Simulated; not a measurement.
# AlB2P3: from a guess to a relaxed structure

Where does this trial cell of AlB2P3 go when cell and atoms are let free, and does the end survive a random kick?

Computed with an electronic-structure code (DFT PBE, scalar-relativistic, plane waves, PAW, unless a step's input says otherwise).

1 further run of the same task is left out (it didn't finish). Runs told in other sessions of the task aren't counted.

### 1 Starting point

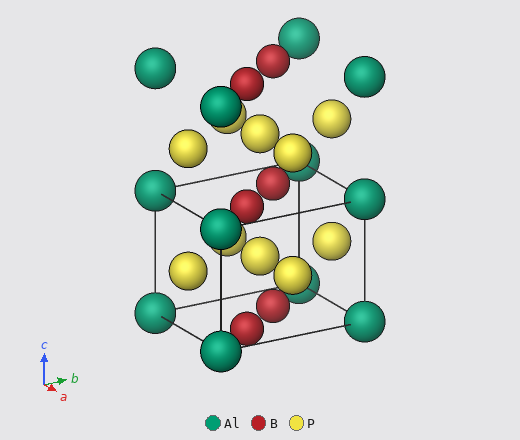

The starting structure, seen slightly off an axis (aluminium teal, boron red, phosphorus yellow). 1×1×2 cells are drawn. Atoms on the faces are drawn again on the opposite ones.

Structure file:

```xyz
6
Lattice="5.4810 0.0000 0.0000 -2.7405 4.7467 0.0000 0.0000 0.0000 3.1902" Properties=species:S:1:pos:R:3 pbc="T T T"
Al    0.0000    0.0000    0.0000
B     0.0000    3.1644    0.0000
B     2.7405    1.5822    0.0000
P     2.7405    0.0000    1.5951
P     1.3702    2.3733    1.5951
P    -1.3702    2.3733    1.5951
```

The cell is invented: species swapped into a database cell of YCo3B2 (P6/mmm, No. 191), with Al on the Y sites and P on the Co sites. Lengths come from tabulated atomic sizes and are only a guess.

### 2 A first look at the guess

Input file input.yaml:

```yaml
crystal:
  lattice:
    - [5.4809645, 0.0, 0.0]
    - [-2.74048225, 4.7466545, 0.0]
    - [0.0, 0.0, 3.19020606]
  atoms:
    - { symbol: Al, position: [0.0, 0.0, 0.0] }
    - { symbol: B, position: [0.33333333, 0.66666667, 0.0] }
    - { symbol: B, position: [0.66666667, 0.33333333, 0.0] }
    - { symbol: P, position: [0.5, 0.0, 0.5] }
    - { symbol: P, position: [0.5, 0.5, 0.5] }
    - { symbol: P, position: [0.0, 0.5, 0.5] }
basis:
  ecutwfc: 420
kpoints:
  mp_grid: { grid: [6, 6, 6] }
hamiltonian:
  xc: pbe
scf:
  occupations: { method: gaussian, width: 0.1 }
  lower_state_search: "off"
output:
  forces: true
  stress: true
  eigenvalues: true
```

Launch:

```bash
$ dft run input.yaml --threads 1 --pin off --max-ram 2560MiB --backend cpu --events-out ev --progress --plain --runs-dir out
```

Output, shortened:

```text
[...]
SCF converged after 6 iterations
Free energy (F): -3111.196555 eV
[...]
E sigma→0 (E₀):  -3111.188060 eV
Entropy (-TS):   -0.016992 eV (-2.832 meV/atom)
Fermi energy:    8.893985 eV
[...]
--- Forces (eV/Å), atoms counted from 1 ---
  atom   1  Al     0.00000000     0.00000000     0.00000000
  atom   2  B     -0.00000000    -0.00000000     0.00000000
  atom   3  B      0.00000000     0.00000000     0.00000000
  atom   4  P      0.00000000    -0.00000000     0.00000000
  atom   5  P      0.00000000     0.00000000     0.00000000
  atom   6  P      0.00000000     0.00000000     0.00000000
[...]
--- Stress (GPa, compression-positive) ---
       -2.218437       0.000000       0.000000
       -0.000000      -2.218437       0.000000
        0.000000       0.000000     -23.543533
  P = ⅓ Tr σ = -9.3268 GPa (-93.268 kbar)
--- Band table (eV; the first three rows and the last of 28) ---
  k-point 0: bands = ["-6.5072", "-1.7029", "-1.7029", "-1.3516", "2.6103", "2.6103", "4.2182", "5.1320", "8.8031", "8.8457", "9.9044", "9.9044", "10.3873", "10.3873", "11.4087", "12.6015", "12.6015", "13.1512"]
[...]
```

Run time: 5.7 s. Hardware: 1 thread of Intel Xeon at 2.50GHz (Skylake/Cascade Lake), shared host; peak memory 0.37 GiB.

Read-out: pressure -9.3 GPa, largest force 0.00 eV/Å, gap on this mesh none (metal). A guess like this is first relaxed loosely on the coarse mesh.

[end of part 1 of 4]
